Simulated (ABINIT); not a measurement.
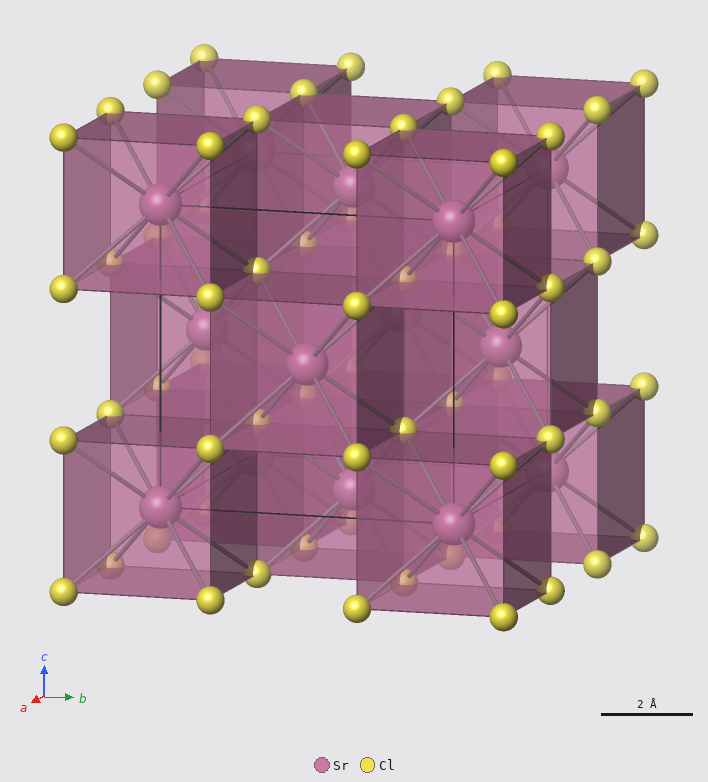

**Figure 1.** The structure (polyhedral view of the cell 4 times as large as that of the calculation, set on its symmetry axes, seen slightly off an axis; polyhedra are completed across the faces of the cell). An atom can appear more than once, as a periodic image.

**Run report: SrCl₂, elastic calculation (part 1 of 4)**

- system: SrCl₂ (Fm-3m, 3 atoms in the cell)
- method: Kohn-Sham DFT of a periodic cell, LDA, PseudoDojo NC SR LDA v0.4.1 standard, no spin polarisation (ABINIT 10.8.3)

The structure derives from an entry of the Crystallography Open Database.

The input
```
ndtset 3

pp_dirpath "./"
pseudos "Sr.upf, Cl.upf"

acell 3*1.0 Angstrom
rprim
     0.0000000000     3.3995209900     3.3995209900
     3.3995209900     0.0000000000     3.3995209900
     3.3995209900     3.3995209900     0.0000000000
ntypat 2
znucl 38 17
natom 3
typat 1 2 2
chkprim 0
chksymtnons 0
tolsym 1.0e-6
xred
            0.0            0.0            0.0
            3/4            3/4            3/4
            1/4            1/4            1/4

ecut 34.0
ecutsm 0.5

ngkpt 4 4 4
nshiftk 4
shiftk
     0.5000000000     0.5000000000     0.5000000000
     0.5000000000     0.0000000000     0.0000000000
     0.0000000000     0.5000000000     0.0000000000
     0.0000000000     0.0000000000     0.5000000000

ixc 7

nband 12
occopt 1

nstep 80
diemac 6.0

prteig 0
prtebands 0
prtwf 0
prtden 0
prtpot 0

kptopt1 1
tolvrs1 1.0e-15
prtwf1 1

iscf2 -3
rfelfd2 2
rfdir2 1 1 1
getwfk2 1
kptopt2 2
nqpt2 1
qpt2 0.0 0.0 0.0
tolwfr2 1.0e-18
prtwf2 1

rfelfd3 3
rfphon3 1
rfstrs3 3
rfatpol3 1 3
rfdir3 1 1 1
getwfk3 1
getddk3 2
kptopt3 2
nqpt3 1
qpt3 0.0 0.0 0.0
tolvrs3 1.0e-8
```

File mrgddb.in
```
merged_DDB
SrCl2
2
runo_DS1_DDB
runo_DS3_DDB
```

File anaddb.abi
```
ddb_filepath "merged_DDB"
output_file "anaddb.abo"
outdata_prefix "ana"
asr 1
chneut 1
dipdip 1
dieflag 3
enunit 0
elaflag 3
instrflag 1
piezoflag 3
eivec 1
nph1l 1
qph1l 0.0 0.0 0.0 1.0
nph2l 3
qph2l
  1.0 0.0 0.0 0.0
  0.0 1.0 0.0 0.0
  0.0 0.0 1.0 0.0
```

Launched with:
```bash
mpirun --bind-to none -np 4 abinit run.abi > log 2>&1
mrgddb < mrgddb.in > mrgddb.log 2>&1
anaddb anaddb.abi > anaddb.log 2>&1
```

Output
```
.Version 10.8.3 of ABINIT
 DATASET    1 : space group Fm -3 m (#225); Bravais cF (face-center cubic)
================================================================================
 Values of the parameters that define the memory need for DATASET  1.
     intxc =       0    ionmov =       0      iscf =       7    lmnmax =       6
     lnmax =       6     mgfft =      48  mpssoang =       3    mqgrid =    3001
     natom =       3  nloc_mem =       1    nspden =       1   nspinor =       1
    nsppol =       1      nsym =      48    n1xccc =    2501    ntypat =       2
    occopt =       1   xclevel =       1
       mpw =        5034          nfft =      110592          nkpt =          10
================================================================================
================================================================================

 DATASET    2 : space group Fm -3 m (#225); Bravais cF (face-center cubic)
================================================================================
 Values of the parameters that define the memory need for DATASET  2 (RF).
     intxc =       0      iscf =      -3    lmnmax =       6     lnmax =       6
     mgfft =      48  mpssoang =       3    mqgrid =    3001     natom =       3
  nloc_mem =       1    nspden =       1   nspinor =       1    nsppol =       1
      nsym =      48    n1xccc =    2501    ntypat =       2    occopt =       1
   xclevel =       1
      nfft =      110592          nkpt =         128
================================================================================
================================================================================

 DATASET    3 : space group Fm -3 m (#225); Bravais cF (face-center cubic)
================================================================================
 Values of the parameters that define the memory need for DATASET  3 (RF).
     intxc =       0      iscf =       7    lmnmax =       6     lnmax =       6
     mgfft =      48  mpssoang =       3    mqgrid =    3001     natom =       3
  nloc_mem =       1    nspden =       1   nspinor =       1    nsppol =       1
      nsym =      48    n1xccc =    2501    ntypat =       2    occopt =       1
   xclevel =       1
      nfft =      110592          nkpt =         128
================================================================================
================================================================================

--------------------------------------------------------------------------------
------------- Echo of variables that govern the present computation ------------
--------------------------------------------------------------------------------
 -outvars: echo values of preprocessed input variables --------
            acell      1.8897261259E+00  1.8897261259E+00  1.8897261259E+00 Bohr
              amu      8.76200000E+01  3.54527000E+01
          chkprim           0
      chksymtnons           0
           diemac      6.00000000E+00
             ecut      3.40000000E+01 Hartree
           ecutsm      5.00000000E-01 Hartree
           getddk1          0
           getddk2          0
           getddk3          2
           getwfk1          0
           getwfk2          1
           getwfk3          1
             iscf1          7
             iscf2         -3
             iscf3          7
              ixc           7
           jdtset        1    2    3
                       outvar_i_n : Printing only first  50 k-points.
           kptopt1          1
           kptopt2          2
           kptopt3          2
         kptrlatt        4   -4    4     -4    4    4     -4   -4    4
          kptrlen      5.13933090E+01
            natom           3
            nband1         12
            nband2         12
            nband3         12
           ndtset           3
            ngfft          48      48      48
             nkpt1         10
             nkpt2        128
             nkpt3        128
             nqpt1          0
             nqpt2          1
             nqpt3          1
            nstep          80
             nsym          48
           ntypat           2
        optdriver1          0
        optdriver2          1
        optdriver3          1
           prtden           0
        prtebands           0
           prteig           0
            prtwf1          1
            prtwf2          1
            prtwf3          0
           rfelfd1          0
           rfelfd2          2
           rfelfd3          3
           rfphon1          0
           rfphon2          0
           rfphon3          1
           rfstrs1          0
           rfstrs2          0
           rfstrs3          3
            rprim      0.0000000000E+00  3.3995209900E+00  3.3995209900E+00
                       3.3995209900E+00  0.0000000000E+00  3.3995209900E+00
                       3.3995209900E+00  3.3995209900E+00  0.0000000000E+00
           shiftk      5.00000000E-01  5.00000000E-01  5.00000000E-01
          spgroup         225
           tolsym      1.00000000E-06
           tolvrs1     1.00000000E-15
           tolvrs2     0.00000000E+00
           tolvrs3     1.00000000E-08
           tolwfr1     0.00000000E+00
           tolwfr2     1.00000000E-18
           tolwfr3     0.00000000E+00
            typat      1  2  2
                       outvars : Printing only first  50 k-points.
           xangst      0.0000000000E+00  0.0000000000E+00  0.0000000000E+00
                       5.0992814850E+00  5.0992814850E+00  5.0992814850E+00
                       1.6997604950E+00  1.6997604950E+00  1.6997604950E+00
            xcart      0.0000000000E+00  0.0000000000E+00  0.0000000000E+00
                       9.6362454456E+00  9.6362454456E+00  9.6362454456E+00
                       3.2120818152E+00  3.2120818152E+00  3.2120818152E+00
             xred      0.0000000000E+00  0.0000000000E+00  0.0000000000E+00
                       7.5000000000E-01  7.5000000000E-01  7.5000000000E-01
                       2.5000000000E-01  2.5000000000E-01  2.5000000000E-01
            znucl       38.00000   17.00000

================================================================================

 chkinp: Checking input parameters for consistency, jdtset=   1.

 chkinp: Checking input parameters for consistency, jdtset=   2.

 chkinp: Checking input parameters for consistency, jdtset=   3.

================================================================================
== DATASET  1 ==================================================================

--- !DatasetInfo
iteration_state: {dtset: 1, }
dimensions: {natom: 3, nkpt: 10, mband: 12, nsppol: 1, nspinor: 1, nspden: 1, mpw: 5034, }
cutoff_energies: {ecut:  34.0, pawecutdg:  -1.0, }
electrons: {nelect:   2.40000000E+01, charge:   0.00000000E+00, occopt:   1.00000000E+00, tsmear:   1.00000000E-02, }
meta: {optdriver: 0, ionmov: 0, optcell: 0, iscf: 7, paral_kgb: 0, }
...

 Exchange-correlation functional for the present dataset will be:
  LDA: Perdew-Wang 92 LSD fit to Ceperley-Alder data - ixc=7
  J.P.Perdew and Y.Wang, PRB 45, 13244 (1992)

 Real(R)+Recip(G) space primitive vectors, cartesian coordinates (Bohr,Bohr^-1):
 R(1)=  0.0000000  6.4241636  6.4241636  G(1)= -0.0778311  0.0778311  0.0778311
 R(2)=  6.4241636  0.0000000  6.4241636  G(2)=  0.0778311 -0.0778311  0.0778311
 R(3)=  6.4241636  6.4241636  0.0000000  G(3)=  0.0778311  0.0778311 -0.0778311
 Unit cell volume ucvol=  5.3024890E+02 bohr^3
 Angles (23,13,12)=  6.00000000E+01  6.00000000E+01  6.00000000E+01 degrees

 getcut: wavevector=  0.0000  0.0000  0.0000  ngfft=  48  48  48
         ecut(hartree)=     34.000   => boxcut(ratio)=   2.01282

--- Pseudopotential description ------------------------------------------------
- pspini: atom type   1  psp file is ./Sr.upf
  38.00000  10.00000  180309                  znucl, zion, pspdat
12 -1012 2 -1 1812                            pspcod,pspxc,lmax,lloc,mmax
     nproj     2     2     2

- pspini: atom type   2  psp file is ./Cl.upf
  17.00000   7.00000  180309                  znucl, zion, pspdat
12 -1012 2 -1 1016                            pspcod,pspxc,lmax,lloc,mmax
     nproj     2     2     2

   7.19779866E+02                                ecore*ucvol(ha*bohr**3)
--------------------------------------------------------------------------------

================================================================================

--- !BeginCycle
iteration_state: {dtset: 1, }
solver: {iscf: 7, nstep: 80, nline: 4, wfoptalg: 0, }
tolerances: {tolvrs: 1.00E-15, }
...

     iter   Etot(hartree)      deltaE(h)  residm     vres2
 ETOT  1  -67.287699108777    -6.729E+01 5.136E-02 4.610E+01
 ETOT  2  -67.350644470035    -6.295E-02 2.592E-05 2.616E+00
 ETOT  3  -67.351122658470    -4.782E-04 5.514E-06 3.606E-01
 ETOT  4  -67.351164820219    -4.216E-05 2.543E-06 3.041E-02
 ETOT  5  -67.351168679630    -3.859E-06 1.341E-07 5.673E-04
 ETOT  6  -67.351168727031    -4.740E-08 9.043E-10 4.235E-05
 ETOT  7  -67.351168728851    -1.820E-09 8.535E-11 2.459E-06
 ETOT  8  -67.351168729122    -2.711E-10 1.078E-11 6.011E-09
 ETOT  9  -67.351168729121     8.384E-13 3.115E-14 2.418E-10
 ETOT 10  -67.351168729120     1.194E-12 8.899E-16 1.922E-13
 ETOT 11  -67.351168729124    -4.448E-12 3.246E-19 6.184E-15
 ETOT 12  -67.351168729124    -1.137E-13 2.910E-20 1.470E-17

 At SCF step   12       vres2   =  1.47E-17 < tolvrs=  1.00E-15 =>converged.

 Cartesian components of stress tensor (hartree/bohr^3)
  sigma(1 1)=  3.98564404E-08  sigma(3 2)=  0.00000000E+00
  sigma(2 2)=  3.98564404E-08  sigma(3 1)=  0.00000000E+00
  sigma(3 3)=  3.98564404E-08  sigma(2 1)=  0.00000000E+00

--- !ResultsGS
iteration_state: {dtset: 1, }
comment   : Summary of ground state results
lattice_vectors:
- [  0.0000000,   6.4241636,   6.4241636, ]
- [  6.4241636,   0.0000000,   6.4241636, ]
- [  6.4241636,   6.4241636,   0.0000000, ]
lattice_lengths: [   9.08514,    9.08514,    9.08514, ]
lattice_angles: [ 60.000,  60.000,  60.000, ] # degrees, (23, 13, 12)
lattice_volume:   5.3024890E+02
convergence: {deltae: -1.137E-13, res2:  1.470E-17, residm:  2.910E-20, diffor: null, }
etotal    :  -6.73511687E+01
entropy   :   0.00000000E+00
fermie    :   7.28318359E-02
cartesian_stress_tensor: # hartree/bohr^3
- [  3.98564404E-08,   0.00000000E+00,   0.00000000E+00, ]
- [  0.00000000E+00,   3.98564404E-08,   0.00000000E+00, ]
- [  0.00000000E+00,   0.00000000E+00,   3.98564404E-08, ]
pressure_GPa:  -1.1726E-03
xred      :
- [  0.0000E+00,   0.0000E+00,   0.0000E+00, Sr]
- [  7.5000E-01,   7.5000E-01,   7.5000E-01, Cl]
- [  2.5000E-01,   2.5000E-01,   2.5000E-01, Cl]
cartesian_forces: # hartree/bohr
- [  1.91015832E-31,  -1.36439880E-31,  -8.18639282E-32, ]
- [ -3.00167737E-31,   2.72879761E-32,   2.45591785E-31, ]
- [  1.09151904E-31,   1.09151904E-31,  -1.63727856E-31, ]
force_length_stats: {min:   2.25022415E-31, max:   3.88793812E-31, mean:   2.87473840E-31, }
...

 Integrated electronic density in atomic spheres:
 ------------------------------------------------
 Atom  Sphere_radius  Integrated_density
    1        2.00000          6.71162470
    2        2.00000          5.07741423
    3        2.00000          5.07741423
================================================================================

 ----iterations are completed or convergence reached----

 Mean square residual over all n,k,spin=   61.114E-22; max=  29.098E-21
 reduced coordinates (array xred) for    3 atoms
       0.000000000000      0.000000000000      0.000000000000
       0.750000000000      0.750000000000      0.750000000000
       0.250000000000      0.250000000000      0.250000000000
 rms dE/dt=  1.4456E-30; max dE/dt=  2.1036E-30; dE/dt below (all hartree)
    1       0.000000000000      0.000000000000      0.000000000000
    2      -0.000000000000      0.000000000000      0.000000000000
    3      -0.000000000000      0.000000000000     -0.000000000000

 cartesian coordinates (angstrom) at end:
    1      0.00000000000000     0.00000000000000     0.00000000000000
    2      5.09928148500000     5.09928148500000     5.09928148500000
    3      1.69976049500000     1.69976049500000     1.69976049500000

 cartesian forces (hartree/bohr) at end:
    1      0.00000000000000    -0.00000000000000    -0.00000000000000
    2     -0.00000000000000     0.00000000000000     0.00000000000000
    3      0.00000000000000     0.00000000000000    -0.00000000000000
 frms,max,avg= 1.7114007E-31 3.0016774E-31   0.000E+00  0.000E+00  0.000E+00 h/b

 cartesian forces (eV/Angstrom) at end:
    1      0.00000000000000    -0.00000000000000    -0.00000000000000
    2     -0.00000000000000     0.00000000000000     0.00000000000000
    3      0.00000000000000     0.00000000000000    -0.00000000000000
 frms,max,avg= 8.8003762E-30 1.5435246E-29   0.000E+00  0.000E+00  0.000E+00 e/A
 length scales=  1.889726125908  1.889726125908  1.889726125908 bohr
              =  1.000000000000  1.000000000000  1.000000000000 angstroms
 Fermi (or HOMO) energy (hartree) =   0.07283   Average Vxc (hartree)=  -0.34256
 Eigenvalues (hartree) for nkpt=  10  k points:
 kpt#   1, nband= 12, wtk=  0.09375, kpt= -0.1250 -0.2500  0.0000 (reduced coord)
  -1.11600   -0.46712   -0.45784   -0.45754   -0.40164   -0.38397   -0.00721   -0.00677
   0.01177    0.02566    0.06026    0.06162
 prteigrs : prtvol=0 or 1, do not print more k-points.

--- !EnergyTerms
iteration_state     : {dtset: 1, }
comment             : Components of total free energy in Hartree
kinetic             :  2.03926650761532E+01
hartree             :  1.10433502350574E+01
xc                  : -1.73460402022284E+01
Ewald energy        : -4.82217863792613E+01
psp_core            :  1.35743772832333E+00
local_psp           : -4.42963334205335E+01
non_local_psp       :  9.71953823336464E+00
total_energy        : -6.73511687291245E+01
total_energy_eV     : -1.83271866640644E+03
band_energy         : -6.27437118454454E+00
...

 Cartesian components of stress tensor (hartree/bohr^3)
  sigma(1 1)=  3.98564404E-08  sigma(3 2)=  0.00000000E+00
  sigma(2 2)=  3.98564404E-08  sigma(3 1)=  0.00000000E+00
  sigma(3 3)=  3.98564404E-08  sigma(2 1)=  0.00000000E+00

-Cartesian components of stress tensor (GPa)         [Pressure= -1.1726E-03 GPa]
- sigma(1 1)=  1.17261696E-03  sigma(3 2)=  0.00000000E+00
- sigma(2 2)=  1.17261696E-03  sigma(3 1)=  0.00000000E+00
- sigma(3 3)=  1.17261696E-03  sigma(2 1)=  0.00000000E+00

================================================================================
== DATASET  2 ==================================================================

--- !DatasetInfo
iteration_state: {dtset: 2, }
dimensions: {natom: 3, nkpt: 128, mband: 12, nsppol: 1, nspinor: 1, nspden: 1, mpw: 5034, }
cutoff_energies: {ecut:  34.0, pawecutdg:  -1.0, }
electrons: {nelect:   2.40000000E+01, charge:   0.00000000E+00, occopt:   1.00000000E+00, tsmear:   1.00000000E-02, }
meta: {optdriver: 1, rfelfd: 2, }
...

 mkfilename : getwfk/=0, take file _WFK from output of DATASET   1.
```

A run of the LDA elastic-constant calculation behind this (3 atoms in its input) took 8.1 min on 4 MPI ranks of Intel Xeon Platinum 8375C (Ice Lake). The host was shared with other jobs, which can slow a run.
